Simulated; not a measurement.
# GdScSi: which magnetic order is lowest

Does GdScSi prefer parallel or opposed moments?

Main program and level: unnamed code; PBEsol with U = 6 eV on Gd f; plane-wave spin-polarised DFT, collinear, default PAW files, self-consistent single point.

## (1) The structure

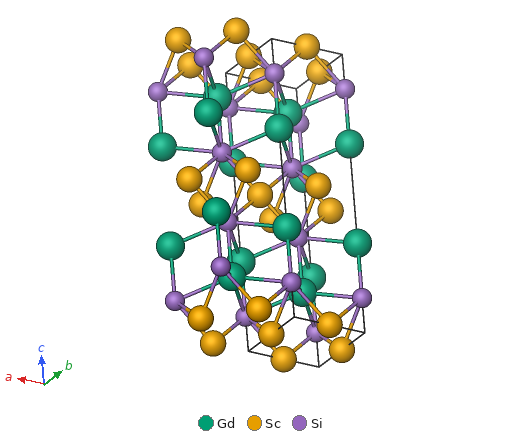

The starting structure, seen from a free direction (gadolinium teal, scandium orange, silicon purple). 2×1×1 cells are drawn. This picture shows the conventional cell, with its axes. Some periodic images of atoms are drawn too.

## (2) Start 1: ferro ++

The first start has every moment pointing the same way.

input.yaml reads:

```yaml
crystal:
  lattice:
    - [-2.1139590792, 2.1139590792, 7.7917795605]
    - [2.1139590792, -2.1139590792, 7.7917795605]
    - [2.1139590792, 2.1139590792, -7.7917795605]
  atoms:
    - { symbol: Gd, position: [0.67821398, 0.67821398, 0.0], spin: 7.0 }
    - { symbol: Gd, position: [0.32178602, 0.32178602, 0.0], spin: 7.0 }
    - { symbol: Sc, position: [0.0, 0.5, 0.5] }
    - { symbol: Sc, position: [0.5, 0.0, 0.5] }
    - { symbol: Si, position: [0.87551332, 0.87551332, 0.0] }
    - { symbol: Si, position: [0.12448668, 0.12448668, 0.0] }
magnetization:
  spin_polarized: true
kpoints:
  mp_grid: { grid: [12, 12, 12] }
hamiltonian:
  xc: pbesol
  hubbard:
    sites: [{ species: Gd, l: f, u_eff: 6.0 }]
    projectors: ortho-atomic
scf:
  occupations: { method: fermi_dirac, width: 0.1 }
  lower_state_search: "off"
checkpoint:
  write: ground.run
  compress: false
  write_wavefunctions: false
  write_every: 100000
```

Launch:

```
$ dft run input.yaml --threads 4 --pin off --max-ram 8192MiB --backend cpu --events-out ev --progress --plain --runs-dir out
```

Numbers of over 12 decimals in the logs are rounded to 6 here.

What it wrote:

```text
basis.fft_grid_basis auto: the FFT boxes are laid along the combinations [[1, 0, 1], [0, 1, 1], [0, 0, 1]] of the cell's own vectors, 4.228, 4.228 and 8.346 Å long. The dense box has 30×30×60 points. Along the cell's own vectors, as sized, it would have 60×60×60, 4.00 times as many. Of the 16 symmetry operations that the crystal satisfies within crystal.symmetry.tolerance (time reversal apart; of a slab, those that k [...]
Engine: dft, aarch64-unknown-linux-gnu
Pseudopotentials: kind: paw
Pseudopotential: Gd, paw, valence charge 18, recommended cutoff 420 eV (normal), Gd.paw
Pseudopotential: Sc, paw, valence charge 11, recommended cutoff 420 eV (normal), Sc.paw
Pseudopotential: Si, paw, valence charge 4, recommended cutoff 420 eV (normal), Si.paw
Functional definition: PBEsol
  exchange = pbesol_x
  correlation = pbesol_c
Crystal: 6 atoms, lattice volume = 139.280 Å³
Basis set: ecut = 420 eV, 2687 PW (Γ), FFT grids on a1+a3, a2+a3, a3
Bands: 48, of which v1, the nominal top of the filled ones, is band 33 counted from 1 (32 counted from 0)
Symmetry: 16 space group operations
Space group: I4/mmm (ITA 139), of the structure as read, at distance tolerance 5.2e-5 Å
Magnetic group: BNS 139.531 (UNI 1191), of the structure as read, at distance tolerance 5.2e-5 Å
k-points: 163 of 1728
Non-local potential: Gd, projectors of the file, l = 0: 3, l = 1: 2, l = 2: 2, l = 3: 3
Non-local potential: Sc, projectors of the file, l = 0: 3, l = 1: 2, l = 2: 3, l = 3: 1
Non-local potential: Si, projectors of the file, l = 0: 2, l = 1: 2, l = 2: 2
PAW form: soft (Blöchl's): semilocal exchange-correlation on the pseudo side does not see the compensation charge
PAW frozen core: Gd, regenerated for the run's functional, and the local potential with it (the file was generated under x = pbe(κ = 0.804, μ = 0.219515), c = pbe(β = 0.066725))
PAW frozen core: Sc, regenerated for the run's functional, and the local potential with it (the file was generated under x = pbe(κ = 0.804, μ = 0.219515), c = pbe(β = 0.066725))
PAW frozen core: Si, regenerated for the run's functional, and the local potential with it (the file was generated under x = pbe(κ = 0.804, μ = 0.219515), c = pbe(β = 0.066725))
PAW one-centre angular grid: Gd, 590 points (default); XC on 64 Gauss nodes
PAW one-centre angular grid: Sc, 590 points (default); XC on 64 Gauss nodes
PAW one-centre angular grid: Si, 110 points (default); XC on 64 Gauss nodes
Initial density: superposition of atomic densities (chi_scale 0.1, normalization cell, long waves kept (reshape's long-wave potential 0.00 eV rms))
Starting moments: Σ|m| = 14 μB on 2 of 6 sites
Initial wavefunctions: pseudopotential atomic-orbital guess
Functional: x = pbesol(κ = 0.804, μ = 0.123457), c = pbesol(β = 0.046)
SCF iter   1: F=—  HF=-23921.096879 eV  |F-HF|=—  |Δ(HF+E_count)|=         —  Δρ=2.05e-1 (↑1.68e-1 ↓2.05e-1)  dr2=8.56e0  dr2_m=4.41e1  M=15.396 μB ∫|m|=15.645 μB  β_m=1.00  ethr=3.10e-3  ⟨swp⟩=6.6  Hψ=66702  notcnv=0
preconditioner: auto → Kerker (q_TF=auto, 2.409 Å⁻¹)  [metal: Δε(μ)=0.002 eV  Ē_g=8.625 eV  σ=0.100 eV  W_gap=0.00  n_scr=32 (ndim 8)  ℏωp=19.9 eV  f_vac=0.000  D(μ)=5.52/eV (n_scr^D=50)]
spin=Collinear: Kerker preconditioning applied to the charge; magnetization (m = ρ↑ − ρ↓) channel mixes plain (no charge-response kernel on spin).
SCF iter   2: F=—  HF=-23912.893552 eV  |F-HF|=—  |Δ(HF+E_count)|=    8.20e0  Δρ=2.73e-2 (↑1.17e-2 ↓2.73e-2)  dr2=4.10e0  dr2_m=2.67e-1  M=15.354 μB ∫|m|=15.632 μB  β_m=1.00  ethr=3.10e-3  ⟨swp⟩=3.0  Hψ=36226  notcnv=0  defer=505
SCF iter   3: F=—  HF=-23918.614355 eV  |F-HF|=—  |Δ(HF+E_count)|=    5.72e0  Δρ=5.46e-3 (↑5.46e-3 ↓5.19e-3)  dr2=1.67e-1  dr2_m=4.58e-3  M=15.561 μB ∫|m|=15.825 μB  β_m=1.00  ethr=3.10e-3  ⟨swp⟩=3.8  Hψ=42861  notcnv=0  defer=364
SCF iter   4: F=—  HF=-23922.193458 eV  |F-HF|=—  |Δ(HF+E_count)|=    3.58e0  Δρ=3.16e-3 (↑3.16e-3 ↓2.63e-3)  dr2=5.54e-2  dr2_m=5.62e-3  M=15.610 μB ∫|m|=15.867 μB  β_m=1.00  ethr=2.53e-4  ⟨swp⟩=4.1  Hψ=42303  notcnv=0  defer=47
SCF iter   5: F=—  HF=-23923.988196 eV  |F-HF|=—  |Δ(HF+E_count)|=    1.79e0  Δρ=1.88e-3 (↑1.34e-3 ↓1.88e-3)  dr2=7.38e-3  dr2_m=1.08e-3  M=15.658 μB ∫|m|=15.917 μB  β_m=1.00  ethr=8.39e-5  ⟨swp⟩=2.3  Hψ=30002  notcnv=0  defer=38
SCF iter   6: F=—  HF=-23924.807761 eV  |F-HF|=—  |Δ(HF+E_count)|=   8.20e-1  Δρ=9.02e-4 (↑5.68e-4 ↓9.02e-4)  dr2=1.87e-3  dr2_m=4.85e-4  M=15.671 μB ∫|m|=15.931 μB  β_m=0.30  ethr=1.12e-5  ⟨swp⟩=2.2  Hψ=31107  notcnv=0  defer=37
SCF iter   7: F=—  HF=-23925.198587 eV  |F-HF|=—  |Δ(HF+E_count)|=   3.91e-1  Δρ=1.02e-3 (↑7.29e-4 ↓1.02e-3)  dr2=1.07e-3  dr2_m=8.09e-4  M=15.672 μB ∫|m|=15.931 μB  β_m=0.30  ethr=2.84e-6  ⟨swp⟩=2.3  Hψ=30073  notcnv=0  defer=38
Mixer restart at iter 7: flushing history
spin-set hold released at iteration 7 (site moments contracting): the magnetisation degrees of freedom join the quasi-Newton model from the next iteration; the mixer history was flushed
SCF iter   8: F=—  HF=-23925.391021 eV  |F-HF|=—  |Δ(HF+E_count)|=   1.92e-1  Δρ=1.04e-3 (↑6.56e-4 ↓1.04e-3)  dr2=6.38e-4  dr2_m=8.21e-4  M=15.673 μB ∫|m|=15.931 μB  β_m=0.65  ethr=1.62e-6  ⟨swp⟩=2.2  Hψ=29417  notcnv=0  defer=41
SCF iter   9: F=—  HF=-23925.583757 eV  |F-HF|=—  |Δ(HF+E_count)|=   1.93e-1  Δρ=8.39e-4 (↑8.39e-4 ↓2.56e-4)  dr2=6.56e-4  dr2_m=3.75e-4  M=15.677 μB ∫|m|=15.931 μB  β_m=0.63  ethr=9.67e-7  ⟨swp⟩=3.8  Hψ=39074  notcnv=0  defer=89
SCF iter  10: F=—  HF=-23925.583555 eV  |F-HF|=—  |Δ(HF+E_count)|=   2.02e-4  Δρ=2.00e-4 (↑2.00e-4 ↓1.88e-4)  dr2=2.03e-5  dr2_m=4.47e-5  M=15.682 μB ∫|m|=15.936 μB  β_m=0.71  ethr=9.67e-7  ⟨swp⟩=2.0  Hψ=29763  notcnv=0  defer=537
SCF iter  11: F=—  HF=-23925.583595 eV  |F-HF|=—  |Δ(HF+E_count)|=   4.03e-5  Δρ=1.17e-4 (↑1.17e-4 ↓4.94e-5)  dr2=1.41e-5  dr2_m=8.02e-6  M=15.684 μB ∫|m|=15.939 μB  β_m=0.85  ethr=3.07e-8  ⟨swp⟩=2.0  Hψ=26171  notcnv=0  defer=547
SCF iter  12: F=—  HF=-23925.583602 eV  |F-HF|=—  |Δ(HF+E_count)|=   6.32e-6  Δρ=3.55e-5 (↑3.55e-5 ↓2.86e-5)  dr2=2.04e-6  dr2_m=9.07e-7  M=15.687 μB ∫|m|=15.942 μB  β_m=0.76  ethr=2.13e-8  ⟨swp⟩=2.0  Hψ=20415  notcnv=0  defer=551
SCF iter  13: F=—  HF=-23925.583602 eV  |F-HF|=—  |Δ(HF+E_count)|=   1.86e-7  Δρ=1.57e-5 (↑1.57e-5 ↓1.35e-5)  dr2=2.10e-7  dr2_m=2.55e-7  M=15.688 μB ∫|m|=15.943 μB  β_m=0.88  ethr=3.09e-9  ⟨swp⟩=2.1  Hψ=23925  notcnv=0  defer=551
SCF iter  14: F=-23925.583603 eV  HF=-23925.583603 eV  |F-HF|=5.82e-8  |Δ(HF+E_count)|=   7.98e-7  Δρ=6.12e-6 (↑6.12e-6 ↓6.07e-6)  dr2=1.38e-8  dr2_m=4.58e-8  M=15.689 μB ∫|m|=15.945 μB  ethr=1.52e-10  ⟨swp⟩=8.4  Hψ=63732  notcnv=0
SCF 1 converged in 14 iterations: F = -23925.583603 eV  dr2 = 1.38e-8
  greatest PAW one-centre occupation: 0.998 electrons in one spin orbital (limit 2), on the Gd atom at site 1 (counted from 0), in its partial waves of l = 0
SCF converged after 14 iterations
Magnetization: 15.6894 μB (40.8447 up, 25.1553 down)
Absolute magnetization: 15.9503 μB (∫|ρ↑−ρ↓|, with the PAW one-centre terms)
Spin contamination: 0.0977 ħ² per cell (⟨S²⟩ above its minimum at these occupations)
Per-site moments (μB) at R_I (Å): [(7.268266, 1.268283), (7.268266, 1.268283), (0.111014, 1.183538), (0.111014, 1.183538), (-0.054167, 1.183538), (-0.054167, 1.183538)]
Free energy (F): -23925.583603 eV
Harris-Foulkes:  -23925.583603 eV  (|F-HF|=5.82e-8)
Internal energy: -23925.430891 eV  (E = F + TS)
E sigma→0 (E₀):  -23925.507247 eV
Entropy (-TS):   -0.152711 eV (-25.452 meV/atom)
Fermi energy:    10.973140 eV
--- Per-component energies (eV) ---
  E_band       = -406.250895
  E_kinetic    = 1413.951130
  E_local      = -6134.229924  (includes V_loc(G=0)·N_el)
  E_nonlocal   = 793.545130
  E_hartree    = 2432.484327
  E_xc         = -782.680772
  E_vxc        = -859.849037  (∫ρ·V_xc dr)
  E_hubbard    = 0.133522  (on-site DFT+U / exact-exchange correction)
  E_vhub       = -41.781568  (the Hubbard potential's part of the band-sum identity)
  E_paw        = -15551.164328  (= ΣΔE_a)
  E_vpaw       = -442.852141  (= ΣTr[D̂ρ^β])
  E_aug_tail   = 0.000033  (compensation charges beyond the density's cutoff)
  E_ewald      = -6099.113523
  E_core_change = 1.643513  (= ΣΔE_core)
  E_smearing   = -0.152711  (= −TS)
  E_closure    = -0.000000  (closes the sum)
  Σ components = -23925.583603   (vs F -23925.583603, Δ=0.00e0)
Occupation matrices written to <dir>
```

The job ended after 1.8 min (4 threads of Arm Neoverse N1, shared host; peak memory 2 GiB).

The column dr2 measures how far the density is from self-consistency, as an energy; F and HF (Harris–Foulkes) agree once it is small.

Site moment by atom:

| atom | site moment (μB) |
| --- | --- |
| Gd1 | 7.27 |
| Gd2 | 7.27 |
| Sc3 | 0.11 |
| Sc4 | 0.11 |
| Si5 | -0.05 |
| Si6 | -0.05 |

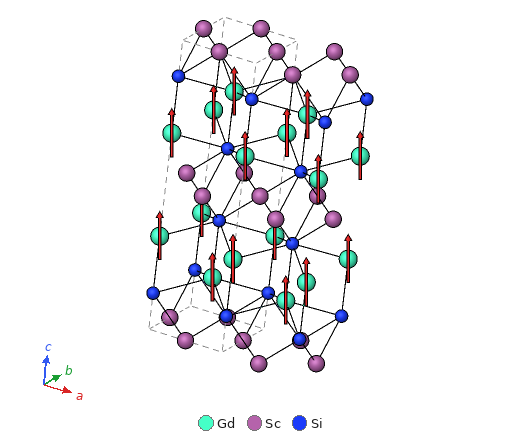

Site moment as arrows, the longest 7.27 μB. Up and down stand for the sign. Arrows give size and sign along the axis of quantisation, drawn up and down the page. 2×1×1 conventional cells are drawn. Some periodic images of atoms are drawn too.

The run ends ferromagnetic, with moments up to 7.27 μB.

## (3) Order 2, typed as antiferro +−

Opposed moments come next; the k mesh has the same density, so that energies compare.

input.yaml: that of step 2 with these lines changed.

```diff
@@ -7,3 +7,3 @@
     - { symbol: Gd, position: [0.67821398, 0.67821398, 0.0], spin: 7.0 }
-    - { symbol: Gd, position: [0.32178602, 0.32178602, 0.0], spin: 7.0 }
+    - { symbol: Gd, position: [0.32178602, 0.32178602, 0.0], spin: -7.0 }
     - { symbol: Sc, position: [0.0, 0.5, 0.5] }
```

What it wrote:

```text
[...]
Crystal: 6 atoms, lattice volume = 139.280 Å³
Basis set: ecut = 420 eV, 2687 PW (Γ), FFT grids on a1+a3, a2+a3, a3
Bands: 48, of which v1, the nominal top of the filled ones, is band 33 counted from 1 (32 counted from 0)
Symmetry: 8 space group operations
[...]
k-points: 163 of 1728 (time reversal used)
[...]
Starting moments: Σ|m| = 14 μB on 2 of 6 sites
Starting magnetic order: antiferromagnet; an inversion exchanges its spin sublattices: spin-degenerate at every k-point
[...]
SCF iter   1: F=—  HF=-23921.066833 eV  |F-HF|=—  |Δ(HF+E_count)|=         —  Δρ=1.88e-1 (↑1.88e-1 ↓1.88e-1)  dr2=1.13e1  dr2_m=4.42e1  M=-0.000 μB ∫|m|=14.892 μB  β_m=1.00  ethr=3.10e-3  ⟨swp⟩=6.2  Hψ=72786  notcnv=0  defer=81
[...]
SCF iter  14: F=-23925.427292 eV  HF=-23925.427292 eV  |F-HF|=1.50e-8  |Δ(HF+E_count)|=   2.04e-8  Δρ=1.56e-6 (↑1.56e-6 ↓1.56e-6)  dr2=2.19e-8  dr2_m=1.85e-9  M=0.000 μB ∫|m|=14.783 μB  ethr=1.52e-10  ⟨swp⟩=11.0  Hψ=69751  notcnv=0
SCF 1 converged in 14 iterations: F = -23925.427292 eV  dr2 = 2.19e-8
[...]
SCF converged after 14 iterations
Magnetization: 0.0000 μB (33.0000 up, 33.0000 down)
Absolute magnetization: 14.7907 μB (∫|ρ↑−ρ↓|, with the PAW one-centre terms)
[...]
Per-site moments (μB) at R_I (Å): [(7.122099, 1.268283), (-7.122098, 1.268283), (4.774923566607943e-7, 1.183538), (4.774923569622275e-7, 1.183538), (0.027166, 1.183538), (-0.027166, 1.183538)]
Free energy (F): -23925.427292 eV
[...]
Internal energy: -23925.186523 eV  (E = F + TS)
E sigma→0 (E₀):  -23925.306908 eV
Entropy (-TS):   -0.240769 eV (-40.128 meV/atom)
Fermi energy:    10.983847 eV
[...]
Occupation matrices written to <dir>
```

Elapsed: 3 min, on 4 threads; peak memory 2 GiB.

Site moment by atom:

| atom | site moment (μB) |
| --- | --- |
| Gd1 | 7.12 |
| Gd2 | -7.12 |
| Sc3 | 0.00 |
| Sc4 | 0.00 |
| Si5 | 0.03 |
| Si6 | -0.03 |

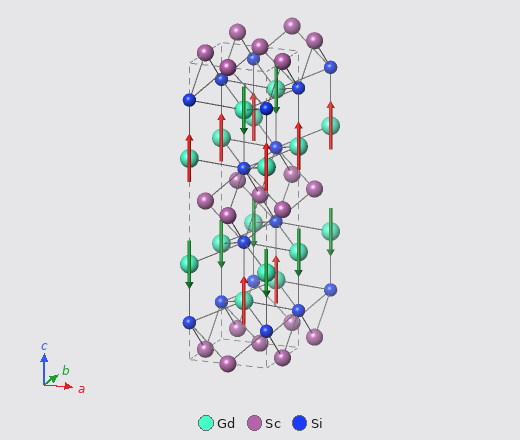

Site moment as arrows, the longest 7.12 μB. Up and down stand for the sign. Arrows give size and sign along the axis of quantisation, drawn up and down the page. The two directions have two colours. 1×2×1 conventional cells are drawn. Some periodic images of atoms are drawn too.

The run ends antiferromagnetic, with moments up to 7.12 μB, 26.1 meV an atom above the first run in free energy.

## (4) Start 3: antiferro q=(1/2,1/2,1/2) +−+−

Wavevectors q are in fractions of the reciprocal vectors of the first cell as typed.

This order needs a doubled cell of 12 atoms.

input.yaml, the sections that differ from step 3:

```yaml
crystal:
  lattice:
    - [-4.2279181584, 4.2279181584, 15.583559121]
    - [0.0, 0.0, 15.583559121]
    - [0.0, 4.2279181584, 0.0]
  atoms:
    - { symbol: Gd, position: [0.0, 0.67821398, 0.0], spin: 7.0 }
    - { symbol: Gd, position: [0.5, 0.67821398, 0.0], spin: -7.0 }
    - { symbol: Gd, position: [0.0, 0.32178602, 0.0], spin: 7.0 }
    - { symbol: Gd, position: [0.5, 0.32178602, 0.0], spin: -7.0 }
    - { symbol: Sc, position: [0.5, 0.5, 0.5] }
    - { symbol: Sc, position: [0.0, 0.5, 0.5] }
    - { symbol: Sc, position: [0.0, 0.0, 0.5] }
    - { symbol: Sc, position: [0.5, 0.0, 0.5] }
    - { symbol: Si, position: [0.0, 0.87551332, 0.0] }
    - { symbol: Si, position: [0.5, 0.87551332, 0.0] }
    - { symbol: Si, position: [0.0, 0.12448668, 0.0] }
    - { symbol: Si, position: [0.5, 0.12448668, 0.0] }
kpoints:
  mp_grid: { grid: [6, 12, 12] }
# magnetization, hamiltonian, scf, checkpoint: as in step 3
```

What it wrote:

```text
[...]
Crystal: 12 atoms, lattice volume = 278.561 Å³
Basis set: ecut = 420 eV, 5385 PW (Γ), FFT grids on a1−a2−a3, a2, a3
Bands: 96, of which v1, the nominal top of the filled ones, is band 66 counted from 1 (65 counted from 0)
Symmetry: 16 space group operations
[...]
k-points: 100 of 864
[...]
Starting moments: Σ|m| = 28 μB on 4 of 12 sites
[...]
Free energy (F): -47850.866312 eV
[...]
Internal energy: -47850.399067 eV  (E = F + TS)
E sigma→0 (E₀):  -47850.632689 eV
Entropy (-TS):   -0.467246 eV (-38.937 meV/atom)
Fermi energy:    10.973533 eV
[...]
Occupation matrices written to <dir>
[key lines of the parts left out:]
SCF converged after 14 iterations
Magnetization: 0.0000 μB (66.0000 up, 66.0000 down)
```

Wall time 2.7 min (4 threads); peak memory 4.2 GiB; 11 min of CPU time.

Site moment by atom:

| atom | site moment (μB) |
| --- | --- |
| Gd1 | 7.13 |
| Gd2 | -7.13 |
| Gd3 | 7.13 |
| Gd4 | -7.13 |
| Sc5 | -0.06 |
| Sc6 | 0.06 |
| Sc7 | -0.06 |
| Sc8 | 0.06 |
| Si9 | 0.03 |
| Si10 | -0.03 |
| Si11 | 0.03 |
| Si12 | -0.03 |

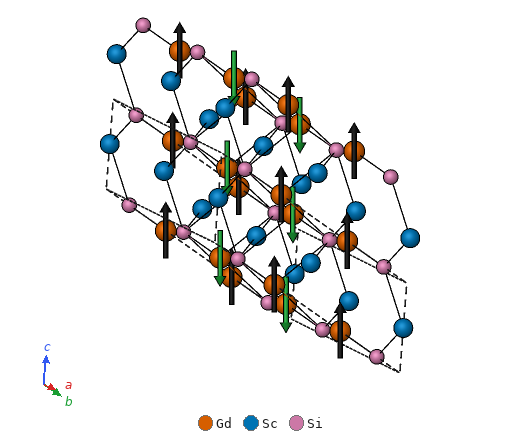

Site moment as arrows, the longest 7.13 μB. Up and down stand for the sign. Arrows give size and sign along the axis of quantisation, drawn up and down the page. The two directions have two colours. 1×1×2 cells are drawn. Some periodic images of atoms are drawn too.

The run ends antiferromagnetic, with moments up to 7.13 μB, 25.1 meV an atom above the first run in free energy.

## (5) Run 4 (antiferro q=(1/2,1/2,1/2) +−−+)

The density is converged from the given moments; the state reached depends on that start.

This order needs a doubled cell of 12 atoms.

input.yaml: that of step 4 with these lines changed.

```diff
@@ -8,4 +8,4 @@
     - { symbol: Gd, position: [0.5, 0.67821398, 0.0], spin: -7.0 }
-    - { symbol: Gd, position: [0.0, 0.32178602, 0.0], spin: 7.0 }
-    - { symbol: Gd, position: [0.5, 0.32178602, 0.0], spin: -7.0 }
+    - { symbol: Gd, position: [0.0, 0.32178602, 0.0], spin: -7.0 }
+    - { symbol: Gd, position: [0.5, 0.32178602, 0.0], spin: 7.0 }
     - { symbol: Sc, position: [0.5, 0.5, 0.5] }
```

What it wrote:

```text
[...]
Crystal: 12 atoms, lattice volume = 278.561 Å³
Basis set: ecut = 420 eV, 5385 PW (Γ), FFT grids on a1−a2−a3, a2, a3
Bands: 96, of which v1, the nominal top of the filled ones, is band 66 counted from 1 (65 counted from 0)
Symmetry: 16 space group operations
[...]
k-points: 100 of 864
[...]
Starting moments: Σ|m| = 28 μB on 4 of 12 sites
[...]
Free energy (F): -47851.120902 eV
[...]
Internal energy: -47850.753590 eV  (E = F + TS)
E sigma→0 (E₀):  -47850.937246 eV
Entropy (-TS):   -0.367312 eV (-30.609 meV/atom)
Fermi energy:    11.020894 eV
[...]
Occupation matrices written to <dir>
[key lines of the parts left out:]
SCF converged after 14 iterations
Magnetization: 0.0000 μB (66.0000 up, 66.0000 down)
```

The job ended after 2.9 min (4 threads; peak memory 4.2 GiB).

The run ends antiferromagnetic, with moments up to 7.26 μB, 3.86 meV an atom above the first run in free energy.

(Continued in part 2 of 2.)

[Logs and program files are shortened in this print: banners, set-up blocks, solver, clock and traceback lines can be left out without a mark of their own.]

[Logs are printed without paths, hosts, clocks, repeated set-up lines and the standing remarks that a program may print on its own settings, such as how far it seeks lower states.]

[Hosts, paths, dates, database ids (printed as entryN), source tags and the programs' standing remarks are cut or masked in the printed files.]

[Where a cell is said to come from a database of computed structures, the database is the Materials Project.]
